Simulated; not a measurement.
# Cs: structure types compared, part 2 of 3

Which of 3 starting structures gives the lowest energy for Cs? Each is relaxed alike.

DFT r2SCAN, scalar-relativistic, plane waves, PAW. Earlier steps stand in the parts before.

## 6. Full relaxation (candidate B)

Input file input.yaml:

```yaml
crystal:
  lattice:
    - [2.9805205437, 1.7208043383, 3.8488330302]
    - [-2.9805205437, 1.7208043383, 3.8488330302]
    - [0.0, -3.4416086764, 3.8488330302]
  atoms:
    - { symbol: Cs, position: [0.0, 0.0, 0.0] }
basis:
  ecutwfc: 500
kpoints:
  mp_grid: { grid: [12, 12, 12] }
hamiltonian:
  xc: r2scan
scf:
  occupations: { method: gaussian, width: 0.1 }
output:
  forces: true
  stress: true
  eigenvalues: true
relax:
  adjacent_minimum: "off"
  f_tol: 0.01
  max_steps: 80
  cell: { stress_tol: 0.05 }
```

Standard output:

```text
Warning: RAYON_NUM_THREADS=1 ignored (pool sized by the plan → 1); use --threads N
Engine: dft, x86_64-unknown-linux-gnu
Pseudopotentials: kind: paw
Pseudopotential: Cs, paw, valence charge 9, recommended cutoff 500 eV (meta_gga), Cs.paw
Functional definition: r2SCAN
  parameter k0 = 0.174
  parameter k1 = 0.065
  parameter a1 = 4.9479
  exchange = r2scan_x(k0 = k0, k1 = k1, a1 = a1)
  correlation = r2scan_c
Crystal: 1 atoms, lattice volume = 118.442 Å³
Basis set: ecut = 500 eV, 3021 PW (Γ), exchange–correlation on 160×160×160 points (64 copies of the dense FFT grid, shifted against one another)
Bands: 9, of which v1, the nominal top of the filled ones, is band 5 counted from 1 (4 counted from 0)
Symmetry: 12 space group operations
Space group: R-3m (ITA 166), of the structure as read, at distance tolerance 4.9e-5 Å
k-points: 189 of 1728
Non-local potential: Cs, projectors of the file, l = 0: 3, l = 1: 2, l = 2: 2, l = 3: 2
PAW form: soft (Blöchl's): semilocal exchange-correlation on the pseudo side does not see the compensation charge
PAW frozen core: Cs, regenerated for the run's functional (the file was generated under x = pbe(κ = 0.804, μ = 0.2195149727645171), c = pbe(β = 0.06672455060314922))
PAW one-centre angular grid: Cs, 302 points (default); XC on 160 Gauss nodes
Initial density: superposition of atomic densities (neutral atoms: chi_scale 0, normalization atom), corrected by the library's trained network
Initial wavefunctions: pseudopotential atomic-orbital guess
Functional: x = r2scan, c = r2scan; τ floored in thin density (d = 2e-4 eV/Å³)
SCF iter   1: F=—  HF=-5685.894042 eV  |F-HF|=—  |Δ(HF+E_count)|=         —  Δρ=2.14e-3  dr2=7.02e-3  dr2_τ=1.64e-4  ethr=1.77e-3  ⟨swp⟩=6.1  Hψ=14546  notcnv=0
preconditioner: auto → Kerker (q_TF=auto, 1.776 Å⁻¹)  [metal: Δε(μ)=0.008 eV  Ē_g=2.830 eV  σ=0.100 eV  W_gap=0.05  n_scr=14 (ndim 8)  ℏωp=3.4 eV  f_vac=0.000  D(μ)=1.34/eV (n_scr^D=6)]
SCF iter   2: F=—  HF=-5685.895160 eV  |F-HF|=—  |Δ(HF+E_count)|=   1.12e-3  Δρ=1.14e-3  dr2=2.46e-3  dr2_τ=8.63e-5  ethr=7.80e-5  ⟨swp⟩=2.3  Hψ=4888  notcnv=0  defer=17
SCF iter   3: F=—  HF=-5685.895741 eV  |F-HF|=—  |Δ(HF+E_count)|=   5.81e-4  Δρ=2.98e-4  dr2=3.98e-4  dr2_τ=6.22e-6  ethr=2.74e-5  ⟨swp⟩=2.0  Hψ=3181  notcnv=0  defer=17
SCF iter   4: F=—  HF=-5685.895883 eV  |F-HF|=—  |Δ(HF+E_count)|=   1.42e-4  Δρ=1.06e-4  dr2=3.21e-5  dr2_τ=1.79e-6  ethr=4.43e-6  ⟨swp⟩=2.0  Hψ=2541  notcnv=0  defer=17
SCF iter   5: F=—  HF=-5685.895881 eV  |F-HF|=—  |Δ(HF+E_count)|=   1.50e-6  Δρ=1.67e-5  dr2=7.45e-7  dr2_τ=1.51e-8  ethr=3.57e-7  ⟨swp⟩=2.6  Hψ=2485  notcnv=0  defer=17
SCF iter   6: F=—  HF=-5685.895882 eV  |F-HF|=—  |Δ(HF+E_count)|=   8.24e-7  Δρ=5.96e-6  dr2=1.09e-7  dr2_τ=8.17e-10  ethr=1.11e-9  ⟨swp⟩=8.3  Hψ=10616  notcnv=0
SCF iter   7: F=-5685.895882 eV  HF=-5685.895882 eV  |F-HF|=3.85e-8  |Δ(HF+E_count)|=   1.55e-7  Δρ=9.87e-7  dr2=2.24e-9  dr2_τ=5.14e-11  ethr=1.11e-9  ⟨swp⟩=5.6  Hψ=8441  notcnv=0
SCF 1 converged in 7 iterations: F = -5685.895882 eV  dr2 = 2.24e-9
relax step   1: F+E_penalty+E_count = -5685.89588234 eV  Δ(F+E_penalty+E_count) = +0.000e0 eV  max|allowed force component| = 0.000e0 eV/Å  Δτ_max = 0.0000 Å  P = +0.101 GPa  Ω = 118.442 Å³  (7 SCF iters, dr2 threshold 1.00e-7 eV, accepted)
Crystal: 1 atoms, lattice volume = 118.871 Å³
Basis set: ecut = 500 eV, 3033 PW (Γ), exchange–correlation on 160×160×160 points (64 copies of the dense FFT grid, shifted against one another)
Initial density: handed on by an earlier stage of this run
Initial wavefunctions: those handed on with the density
iter 1 solved again at ethr=6.89e-7 eV; its pass at ethr=3.10e-3 eV (dr2=6.20e-5 eV) is discarded
SCF iter   1: F=—  HF=-5685.896940 eV  |F-HF|=—  |Δ(HF+E_count)|=         —  Δρ=5.47e-5  dr2=5.85e-6  dr2_τ=3.05e-5  ethr=6.89e-7  ⟨swp⟩=3.4  Hψ=16785  notcnv=0
preconditioner: auto → Kerker (q_TF=auto, 1.775 Å⁻¹)  [metal: Δε(μ)=0.002 eV  Ē_g=2.823 eV  σ=0.100 eV  W_gap=0.01  n_scr=14 (ndim 8)  ℏωp=3.4 eV  f_vac=0.000  D(μ)=1.34/eV (n_scr^D=6)]
SCF iter   2: F=—  HF=-5685.897529 eV  |F-HF|=—  |Δ(HF+E_count)|=   5.88e-4  Δρ=2.01e-5  dr2=1.80e-6  dr2_τ=3.66e-8  ethr=6.50e-8  ⟨swp⟩=2.6  Hψ=2709  notcnv=0
SCF iter   3: F=—  HF=-5685.897532 eV  |F-HF|=—  |Δ(HF+E_count)|=   2.84e-6  Δρ=1.28e-5  dr2=8.30e-7  dr2_τ=1.19e-9  ethr=2.00e-8  ⟨swp⟩=2.2  Hψ=2569  notcnv=0
SCF iter   4: F=-5685.897532 eV  HF=-5685.897532 eV  |F-HF|=4.74e-8  |Δ(HF+E_count)|=   4.21e-7  Δρ=4.39e-6  dr2=5.49e-8  dr2_τ=7.47e-10  ethr=1.11e-9  ⟨swp⟩=5.2  Hψ=10185  notcnv=0
SCF 2 converged in 4 iterations: F = -5685.897532 eV  dr2 = 5.49e-8
relax step   2: F+E_penalty+E_count = -5685.89753201 eV  Δ(F+E_penalty+E_count) = -1.650e-3 eV  max|allowed force component| = 0.000e0 eV/Å  Δτ_max = 0.0000 Å  P = +0.093 GPa  Ω = 118.871 Å³  energy of the carried Pulay correction = -5.276e-7 eV  (4 SCF iters, dr2 threshold 1.00e-7 eV, accepted)
Crystal: 1 atoms, lattice volume = 121.964 Å³
Basis set: ecut = 500 eV, 3105 PW (Γ), exchange–correlation on 160×160×160 points (64 copies of the dense FFT grid, shifted against one another)
iter 1 solved again at ethr=3.77e-6 eV; its pass at ethr=3.10e-3 eV (dr2=3.39e-4 eV) is discarded
SCF iter   1: F=—  HF=-5685.876307 eV  |F-HF|=—  |Δ(HF+E_count)|=         —  Δρ=4.37e-4  dr2=3.42e-4  dr2_τ=1.81e-3  ethr=3.77e-6  ⟨swp⟩=2.8  Hψ=18048  notcnv=0
preconditioner: auto → Kerker (q_TF=auto, 1.767 Å⁻¹)  [metal: Δε(μ)=0.013 eV  Ē_g=2.808 eV  σ=0.100 eV  W_gap=0.08  n_scr=14 (ndim 8)  ℏωp=3.4 eV  f_vac=0.000  D(μ)=1.27/eV (n_scr^D=6)]
SCF iter   2: F=—  HF=-5685.908975 eV  |F-HF|=—  |Δ(HF+E_count)|=   3.27e-2  Δρ=1.44e-4  dr2=9.94e-5  dr2_τ=2.59e-6  ethr=3.77e-6  ⟨swp⟩=2.6  Hψ=3564  notcnv=0
SCF iter   3: F=—  HF=-5685.909100 eV  |F-HF|=—  |Δ(HF+E_count)|=   1.26e-4  Δρ=1.09e-4  dr2=6.14e-5  dr2_τ=8.92e-8  ethr=1.10e-6  ⟨swp⟩=2.3  Hψ=2502  notcnv=0
SCF iter   4: F=—  HF=-5685.909141 eV  |F-HF|=—  |Δ(HF+E_count)|=   4.06e-5  Δρ=4.46e-5  dr2=1.05e-5  dr2_τ=1.79e-8  ethr=6.82e-7  ⟨swp⟩=2.0  Hψ=2381  notcnv=0
SCF iter   5: F=—  HF=-5685.909146 eV  |F-HF|=—  |Δ(HF+E_count)|=   4.67e-6  Δρ=1.08e-5  dr2=1.32e-7  dr2_τ=4.33e-9  ethr=1.16e-7  ⟨swp⟩=2.1  Hψ=2434  notcnv=0
SCF iter   6: F=-5685.909147 eV  HF=-5685.909147 eV  |F-HF|=5.02e-9  |Δ(HF+E_count)|=   8.82e-7  Δρ=2.94e-6  dr2=2.38e-8  dr2_τ=1.66e-10  ethr=1.11e-9  ⟨swp⟩=7.3  Hψ=10562  notcnv=0
SCF 3 converged in 6 iterations: F = -5685.909147 eV  dr2 = 2.38e-8
relax step   3: F+E_penalty+E_count = -5685.90914664 eV  Δ(F+E_penalty+E_count) = -1.161e-2 eV  max|allowed force component| = 0.000e0 eV/Å  Δτ_max = 0.0000 Å  P = +0.040 GPa  Ω = 121.964 Å³  energy of the carried Pulay correction = -4.378e-6 eV  (6 SCF iters, dr2 threshold 1.00e-7 eV, accepted)
Crystal: 1 atoms, lattice volume = 124.402 Å³
Basis set: ecut = 500 eV, 3171 PW (Γ), exchange–correlation on 160×160×160 points (64 copies of the dense FFT grid, shifted against one another)
iter 1 solved again at ethr=2.95e-6 eV; its pass at ethr=3.10e-3 eV (dr2=2.66e-4 eV) is discarded
SCF iter   1: F=—  HF=-5685.887409 eV  |F-HF|=—  |Δ(HF+E_count)|=         —  Δρ=3.93e-4  dr2=2.50e-4  dr2_τ=1.70e-3  ethr=2.95e-6  ⟨swp⟩=3.1  Hψ=18363  notcnv=0
preconditioner: auto → Kerker (q_TF=auto, 1.761 Å⁻¹)  [metal: Δε(μ)=0.009 eV  Ē_g=2.796 eV  σ=0.100 eV  W_gap=0.05  n_scr=14 (ndim 8)  ℏωp=3.3 eV  f_vac=0.000  D(μ)=1.16/eV (n_scr^D=0)]
SCF iter   2: F=—  HF=-5685.917891 eV  |F-HF|=—  |Δ(HF+E_count)|=   3.05e-2  Δρ=1.37e-4  dr2=8.48e-5  dr2_τ=2.21e-6  ethr=2.78e-6  ⟨swp⟩=2.8  Hψ=3608  notcnv=0
SCF iter   3: F=—  HF=-5685.918032 eV  |F-HF|=—  |Δ(HF+E_count)|=   1.41e-4  Δρ=1.08e-4  dr2=5.94e-5  dr2_τ=1.05e-7  ethr=9.43e-7  ⟨swp⟩=2.4  Hψ=2496  notcnv=0
SCF iter   4: F=—  HF=-5685.918074 eV  |F-HF|=—  |Δ(HF+E_count)|=   4.19e-5  Δρ=7.70e-5  dr2=3.16e-5  dr2_τ=4.32e-8  ethr=6.60e-7  ⟨swp⟩=2.6  Hψ=2381  notcnv=0
SCF iter   5: F=—  HF=-5685.918097 eV  |F-HF|=—  |Δ(HF+E_count)|=   2.35e-5  Δρ=1.87e-5  dr2=2.69e-7  dr2_τ=1.49e-8  ethr=3.51e-7  ⟨swp⟩=2.0  Hψ=2398  notcnv=0
SCF iter   6: F=-5685.918100 eV  HF=-5685.918099 eV  |F-HF|=1.00e-7  |Δ(HF+E_count)|=   2.17e-6  Δρ=5.01e-6  dr2=2.97e-8  dr2_τ=1.45e-9  ethr=1.11e-9  ⟨swp⟩=7.7  Hψ=11087  notcnv=0
SCF 4 converged in 6 iterations: F = -5685.918100 eV  dr2 = 2.97e-8
relax step   4: F+E_penalty+E_count = -5685.91809956 eV  Δ(F+E_penalty+E_count) = -8.953e-3 eV  max|allowed force component| = 0.000e0 eV/Å  Δτ_max = 0.0000 Å  P = +0.002 GPa  Ω = 124.402 Å³  energy of the carried Pulay correction = -7.604e-6 eV  (6 SCF iters, dr2 threshold 1.00e-7 eV, accepted)
Crystal: 1 atoms, lattice volume = 126.090 Å³
Basis set: ecut = 500 eV, 3185 PW (Γ), exchange–correlation on 160×160×160 points (64 copies of the dense FFT grid, shifted against one another)
iter 1 solved again at ethr=2.39e-6 eV; its pass at ethr=3.10e-3 eV (dr2=2.15e-4 eV) is discarded
SCF iter   1: F=—  HF=-5685.894634 eV  |F-HF|=—  |Δ(HF+E_count)|=         —  Δρ=3.65e-4  dr2=1.84e-4  dr2_τ=1.64e-3  ethr=2.39e-6  ⟨swp⟩=3.5  Hψ=18692  notcnv=0
preconditioner: auto → Kerker (q_TF=auto, 1.757 Å⁻¹)  [metal: Δε(μ)=0.018 eV  Ē_g=2.799 eV  σ=0.100 eV  W_gap=0.10  n_scr=14 (ndim 8)  ℏωp=3.3 eV  f_vac=0.000  D(μ)=1.15/eV (n_scr^D=0)]
SCF iter   2: F=—  HF=-5685.923461 eV  |F-HF|=—  |Δ(HF+E_count)|=   2.88e-2  Δρ=1.31e-4  dr2=7.10e-5  dr2_τ=1.93e-6  ethr=2.04e-6  ⟨swp⟩=3.4  Hψ=3903  notcnv=0
SCF iter   3: F=—  HF=-5685.923613 eV  |F-HF|=—  |Δ(HF+E_count)|=   1.51e-4  Δρ=1.04e-4  dr2=5.45e-5  dr2_τ=1.00e-7  ethr=7.89e-7  ⟨swp⟩=2.4  Hψ=2464  notcnv=0
SCF iter   4: F=—  HF=-5685.923661 eV  |F-HF|=—  |Δ(HF+E_count)|=   4.86e-5  Δρ=7.56e-5  dr2=3.08e-5  dr2_τ=3.93e-8  ethr=6.06e-7  ⟨swp⟩=2.3  Hψ=2334  notcnv=0
SCF iter   5: F=—  HF=-5685.923690 eV  |F-HF|=—  |Δ(HF+E_count)|=   2.85e-5  Δρ=2.81e-5  dr2=5.71e-7  dr2_τ=4.27e-8  ethr=3.43e-7  ⟨swp⟩=2.0  Hψ=2401  notcnv=0
SCF iter   6: F=—  HF=-5685.923693 eV  |F-HF|=—  |Δ(HF+E_count)|=   2.98e-6  Δρ=1.03e-5  dr2=9.91e-8  dr2_τ=6.82e-9  ethr=6.34e-9  ⟨swp⟩=2.0  Hψ=2589  notcnv=0
SCF iter   7: F=-5685.923693 eV  HF=-5685.923693 eV  |F-HF|=7.91e-8  |Δ(HF+E_count)|=   3.11e-7  Δρ=4.63e-6  dr2=2.47e-8  dr2_τ=1.27e-9  ethr=7.50e-10  ⟨swp⟩=6.5  Hψ=9756  notcnv=0
SCF 5 converged in 7 iterations: F = -5685.923693 eV  dr2 = 2.47e-8
relax step   5: F+E_penalty+E_count = -5685.92369301 eV  Δ(F+E_penalty+E_count) = -5.593e-3 eV  max|allowed force component| = 0.000e0 eV/Å  Δτ_max = 0.0000 Å  P = -0.023 GPa  Ω = 126.090 Å³  energy of the carried Pulay correction = -1.016e-5 eV  (7 SCF iters, dr2 threshold 6.75e-8 eV, accepted)
Crystal: 1 atoms, lattice volume = 126.889 Å³
Basis set: ecut = 500 eV, 3215 PW (Γ), exchange–correlation on 160×160×160 points (64 copies of the dense FFT grid, shifted against one another)
iter 1 solved again at ethr=1.51e-6 eV; its pass at ethr=3.10e-3 eV (dr2=1.35e-4 eV) is discarded
SCF iter   1: F=—  HF=-5685.903918 eV  |F-HF|=—  |Δ(HF+E_count)|=         —  Δρ=2.99e-4  dr2=1.02e-4  dr2_τ=1.20e-3  ethr=1.51e-6  ⟨swp⟩=3.5  Hψ=18609  notcnv=0
preconditioner: auto → Kerker (q_TF=auto, 1.755 Å⁻¹)  [metal: Δε(μ)=0.079 eV  Ē_g=2.790 eV  σ=0.100 eV  W_gap=0.41  n_scr=14 (ndim 8)  ℏωp=3.3 eV  f_vac=0.000  D(μ)=1.17/eV (n_scr^D=0)]
SCF iter   2: F=—  HF=-5685.925085 eV  |F-HF|=—  |Δ(HF+E_count)|=   2.12e-2  Δρ=1.08e-4  dr2=4.25e-5  dr2_τ=1.32e-6  ethr=1.13e-6  ⟨swp⟩=3.4  Hψ=3940  notcnv=0
SCF iter   3: F=—  HF=-5685.925206 eV  |F-HF|=—  |Δ(HF+E_count)|=   1.21e-4  Δρ=8.41e-5  dr2=3.46e-5  dr2_τ=7.16e-8  ethr=4.72e-7  ⟨swp⟩=2.5  Hψ=2513  notcnv=0
SCF iter   4: F=—  HF=-5685.925241 eV  |F-HF|=—  |Δ(HF+E_count)|=   3.51e-5  Δρ=6.21e-5  dr2=2.09e-5  dr2_τ=2.72e-8  ethr=3.84e-7  ⟨swp⟩=2.4  Hψ=2352  notcnv=0
SCF iter   5: F=—  HF=-5685.925264 eV  |F-HF|=—  |Δ(HF+E_count)|=   2.22e-5  Δρ=3.34e-5  dr2=2.02e-6  dr2_τ=4.28e-8  ethr=2.33e-7  ⟨swp⟩=2.0  Hψ=2396  notcnv=0
SCF iter   6: F=—  HF=-5685.925264 eV  |F-HF|=—  |Δ(HF+E_count)|=   1.89e-8  Δρ=1.72e-5  dr2=2.75e-7  dr2_τ=1.51e-8  ethr=2.24e-8  ⟨swp⟩=2.0  Hψ=2557  notcnv=0
SCF iter   7: F=—  HF=-5685.925265 eV  |F-HF|=—  |Δ(HF+E_count)|=   1.55e-6  Δρ=6.15e-6  dr2=3.41e-8  dr2_τ=2.26e-9  ethr=3.05e-9  ⟨swp⟩=2.0  Hψ=2588  notcnv=0
SCF iter   8: F=-5685.925265 eV  HF=-5685.925265 eV  |F-HF|=1.08e-8  |Δ(HF+E_count)|=   1.82e-7  Δρ=1.95e-6  dr2=5.02e-9  dr2_τ=2.20e-10  ethr=1.14e-10  ⟨swp⟩=6.8  Hψ=9996  notcnv=0
SCF 6 converged in 8 iterations: F = -5685.925265 eV  dr2 = 5.02e-9
relax step   6: F+E_penalty+E_count = -5685.92526543 eV  Δ(F+E_penalty+E_count) = -1.572e-3 eV  max|allowed force component| = 0.000e0 eV/Å  Δτ_max = 0.0000 Å  P = -0.035 GPa  Ω = 126.889 Å³  energy of the carried Pulay correction = -1.179e-5 eV  (8 SCF iters, dr2 threshold 1.02e-8 eV, accepted)
Basis set: ecut = 500 eV, 3215 PW (Γ), exchange–correlation on 180×180×180 points (64 copies of the dense FFT grid, shifted against one another)
Initial wavefunctions: pseudopotential atomic-orbital guess (no wavefunctions were taken with the density)
iter 1 solved again at ethr=8.32e-8 eV; its pass at ethr=3.10e-3 eV (dr2=7.49e-6 eV) is discarded
SCF iter   1: F=—  HF=-5685.925346 eV  |F-HF|=—  |Δ(HF+E_count)|=         —  Δρ=3.45e-5  dr2=1.81e-7  dr2_τ=4.91e-7  ethr=8.32e-8  ⟨swp⟩=3.5  Hψ=20407  notcnv=0
preconditioner: auto → Kerker (q_TF=auto, 1.755 Å⁻¹)  [metal: Δε(μ)=0.082 eV  Ē_g=2.793 eV  σ=0.100 eV  W_gap=0.42  n_scr=14 (ndim 8)  ℏωp=3.3 eV  f_vac=0.000  D(μ)=1.16/eV (n_scr^D=0)]
SCF iter   2: F=—  HF=-5685.925362 eV  |F-HF|=—  |Δ(HF+E_count)|=   1.61e-5  Δρ=1.85e-5  dr2=5.86e-8  dr2_τ=8.13e-8  ethr=2.01e-9  ⟨swp⟩=2.0  Hψ=2588  notcnv=0
SCF iter   3: F=—  HF=-5685.925363 eV  |F-HF|=—  |Δ(HF+E_count)|=   6.18e-7  Δρ=1.09e-6  dr2=3.39e-9  dr2_τ=1.36e-10  ethr=6.51e-10  ⟨swp⟩=2.0  Hψ=2588  notcnv=0
SCF iter   4: F=—  HF=-5685.925363 eV  |F-HF|=—  |Δ(HF+E_count)|=   6.61e-9  Δρ=3.28e-7  dr2=3.67e-10  dr2_τ=1.13e-11  ethr=3.77e-11  ⟨swp⟩=2.0  Hψ=2588  notcnv=0
SCF iter   5: F=—  HF=-5685.925363 eV  |F-HF|=—  |Δ(HF+E_count)|=  8.29e-10  Δρ=1.96e-7  dr2=1.94e-10  dr2_τ=9.04e-13  ethr=4.08e-12  ⟨swp⟩=2.1  Hψ=2411  notcnv=0
SCF iter   6: F=—  HF=-5685.925363 eV  |F-HF|=—  |Δ(HF+E_count)|=  6.96e-10  Δρ=1.00e-7  dr2=5.22e-11  dr2_τ=2.04e-13  ethr=2.15e-12  ⟨swp⟩=2.0  Hψ=2396  notcnv=0
SCF iter   7: F=-5685.925363 eV  HF=-5685.925363 eV  |F-HF|=1.36e-11  |Δ(HF+E_count)|=  2.78e-10  Δρ=4.33e-8  dr2=8.76e-12  dr2_τ=3.20e-14  ethr=1.00e-12  ⟨swp⟩=4.6  Hψ=7699  notcnv=0
SCF 7 converged in 7 iterations: F = -5685.925363 eV  dr2 = 8.76e-12
relax step   7: F+E_penalty+E_count = -5685.92536272 eV  Δ(F+E_penalty+E_count) = -9.730e-5 eV  max|allowed force component| = 0.000e0 eV/Å  Δτ_max = 0.0000 Å  P = -0.033 GPa  Ω = 126.889 Å³  stress off target by 3.42e-2 GPa  SCF on the basis re-selected at this cell (its energy is not comparable with the rows above)  (7 SCF iters)
basis re-selected at this cell: Δ(F+E_penalty+E_count) = -9.730e-5 eV, ΔP = +0.001 GPa vs the last step (what re-selecting the basis moved, of the pressure what is left beyond the Pulay correction that the steps carried, after the strain that the cell walked since its last selection, with what the two solves' SCF thresholds leave and, on support functions, any second-order correction that the steps lacked; it is no measure of the basis error at this ecutwfc). The dense FFT grid was sized anew with the basis: this SCF ran on 45×45×45 points, the steps before it on 40×40×40, so part of this shift can come from that change (see relax.cell in the input reference). This SCF's stress stands 3.42e-2 GPa from its target on what of the cell is left free (relax.cell.stress_tol is 5.00e-2 GPa) and its largest allowed force component is 0.00e0 eV/Å (relax.f_tol is 1.00e-2 eV/Å): within both
SCF converged after 7 iterations
Free energy (F): -5685.925363 eV
Harris-Foulkes:  -5685.925363 eV  (|F-HF|=1.36e-11)
Internal energy: -5685.919544 eV  (E = F + TS)
E sigma→0 (E₀):  -5685.922453 eV
Entropy (-TS):   -0.005819 eV (-5.819 meV/atom)
Fermi energy:    1.907559 eV
--- Per-component energies (eV) ---
  E_band       = -100.715868
  E_kinetic    = 140.692522
  E_local      = -411.062557  (includes V_loc(G=0)·N_el)
  E_nonlocal   = 29.254560
  E_hartree    = 144.445167
  E_xc         = -160.797574
  E_vxc        = -135.518966  (∫ρ·V_xc dr)
  E_paw        = -5093.300298  (= ΣΔE_a)
  E_vpaw       = -19.789812  (= ΣTr[D̂ρ^β])
  E_aug_tail   = -0.000000  (compensation charges beyond the density's cutoff)
  E_vtau       = 6.818040  (kinetic-family band-sum trace: ∫τ·v_τ [+ j·A + Jᵃ·Aᵃ] dr)
  E_ewald      = -335.201243
  E_core_change = 0.049879  (= ΣΔE_core)
  E_smearing   = -0.005819  (= −TS)
  E_closure    = 0.000000  (closes the sum)
  Σ components = -5685.925363   (vs F -5685.925363, Δ=0.00e0)
--- Forces (eV/Å), atoms counted from 1 ---
  atom   1  Cs     0.00000000     0.00000000    -0.00000000
  max |Σ_I F_I| component: 5.14e-34 eV/Å
--- Stress (GPa, compression-positive) ---
       -0.034176       0.000000      -0.000000
        0.000000      -0.034176       0.000000
       -0.000000       0.000000      -0.031639
  P = ⅓ Tr σ = -0.0333 GPa (-0.333 kbar)
--- Band table (eV; the first three rows and the last of 189) ---
  k-point 0: bands = ["-22.9289", "-9.3212", "-9.3212", "-9.3211", "0.2235", "4.6060", "4.6060", "4.6118", "5.6908"]
  k-point 1: bands = ["-22.9286", "-9.3280", "-9.3220", "-9.3220", "0.2935", "4.4378", "4.6377", "4.6430", "5.6180"]
  k-point 2: bands = ["-22.9278", "-9.3465", "-9.3245", "-9.3245", "0.4982", "4.0696", "4.6948", "4.7005", "5.5103"]
  k-point 188: bands = ["-22.9246", "-9.4210", "-9.3345", "-9.3345", "1.9966", "2.5048", "4.4430", "4.4430", "6.4209"]
--- Relaxed structure (6 steps of the walk, 6 accepted, 1 SCFs on fresh bases) ---
  F+E_penalty+E_count = -5685.92536272 eV   max|allowed force component| = 0.000e0 eV/Å   (the final SCF, on the basis selected at the relaxed cell)
  cell:  # Å, volume = 126.8885 Å³
    - [2.8211458213364136, 1.6287892994116255, 4.60235985848356]
    - [-2.8211458213364136, 1.6287892994116255, 4.60235985848356]
    - [-6.14756336797226e-34, -3.257578598703674, 4.602359858525879]
  atoms:
    - { symbol: Cs, position: [0.0, 0.0, 0.0] }
```

Run time: 2.8 min. Hardware: 1 thread of an x86-64 CPU, shared host; peak memory 1.1 GiB.

Relaxation path:

| step | energy from step 1 (eV/cell) | largest force component (eV/Å) | pressure (GPa) | volume (Å³) |
| --- | --- | --- | --- | --- |
| 1 | 0.0000 | 0.0000 | 0.10 | 118.44 |
| 2 | -0.0016 | 0.0000 | 0.09 | 118.87 |
| 3 | -0.0133 | 0.0000 | 0.04 | 121.96 |
| 4 | -0.0222 | 0.0000 | 0.00 | 124.40 |
| 5 | -0.0278 | 0.0000 | -0.02 | 126.09 |
| 6 | -0.0294 | 0.0000 | -0.03 | 126.89 |
| 7 | -0.0295 | 0.0000 | -0.03 | 126.89 |

Step 1 is the start. Step 7 repeats the geometry before it on a plane-wave basis chosen anew for that cell, so its energy need not be comparable with the rows above.

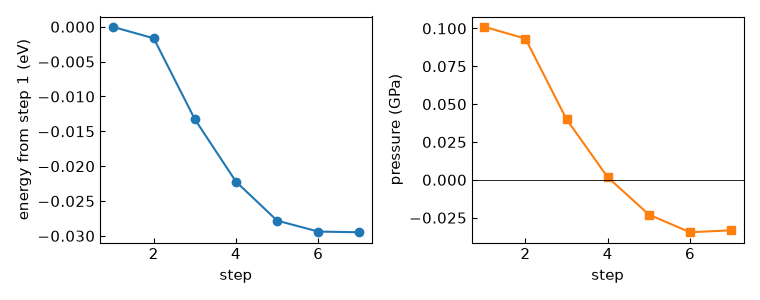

Energy and pressure along the relaxation.

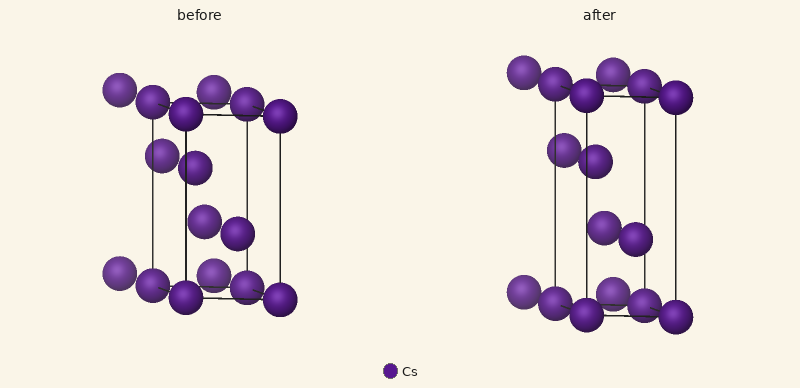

The structure before (left) and after (right) the relaxation, drawn at the same scale.

Lengths and angles in the start's conventional setting:

|  | before | after | change |
| --- | --- | --- | --- |
| a (Å) | 5.961 | 5.642 | -5.3 % |
| b (Å) | 5.961 | 5.642 | -5.3 % |
| c (Å) | 11.546 | 13.807 | +19.6 % |
| volume (Å³/atom) | 118.44 | 126.89 | +7.1 % |
| shortest distance (Å) | 5.163 | 5.639 | +9.2 % |
| space group (0.01 Å) | R-3m | Fm-3m | changed |

The run keeps the 12 symmetry operations of the start, so it could not have lowered the symmetry.

(Continued in part 3 of 3.)
